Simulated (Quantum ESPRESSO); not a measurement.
# Counting the atoms in a cell of LaC₂

LaC₂ (space group I4/mmm, No. 139), with a = 3.859 Å and c = 6.499 Å. Cell and atoms were relaxed with LDA in Quantum ESPRESSO.

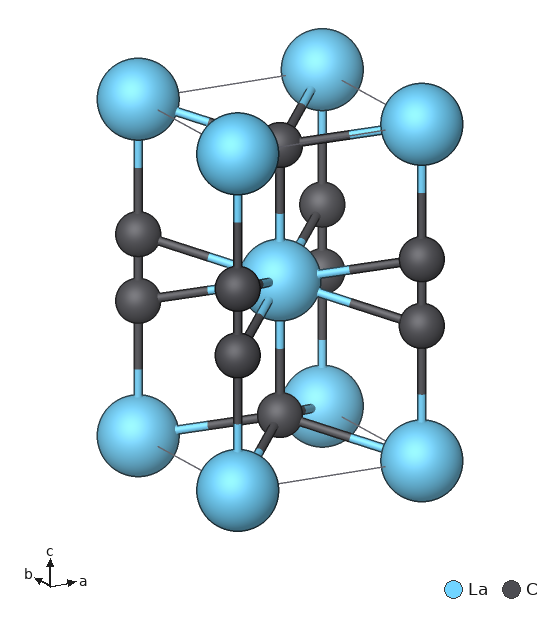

An atom on a face belongs half to this cell, one on an edge a quarter and one at a corner an eighth, since the neighbouring cells share it. That gives:

| element | place | drawn | share of each | atoms |
| --- | --- | --- | --- | --- |
| La | at a corner | 8 | 1/8 | 1 |
| La | inside | 1 | 1 | 1 |
| C | on an edge | 8 | 1/4 | 2 |
| C | inside | 2 | 1 | 2 |

So the cell holds 2 La and 4 C, which is two formula units of LaC₂.

Its volume is 96.79 Å³ and the atoms in it weigh 325.85 u, so the density is 325.85 × 1.6605 / 96.79 = 5.59 g/cm³.

Measured cost: 2.3 min on 4 MPI ranks of Arm Neoverse V1, shared host (Quantum ESPRESSO's pw.x, cell relaxation, LDA, LaC2, 3 atoms, k-mesh 10×10×10, cutoff 612.3 eV).

[This study's Quantum ESPRESSO runs used version 7.5.]
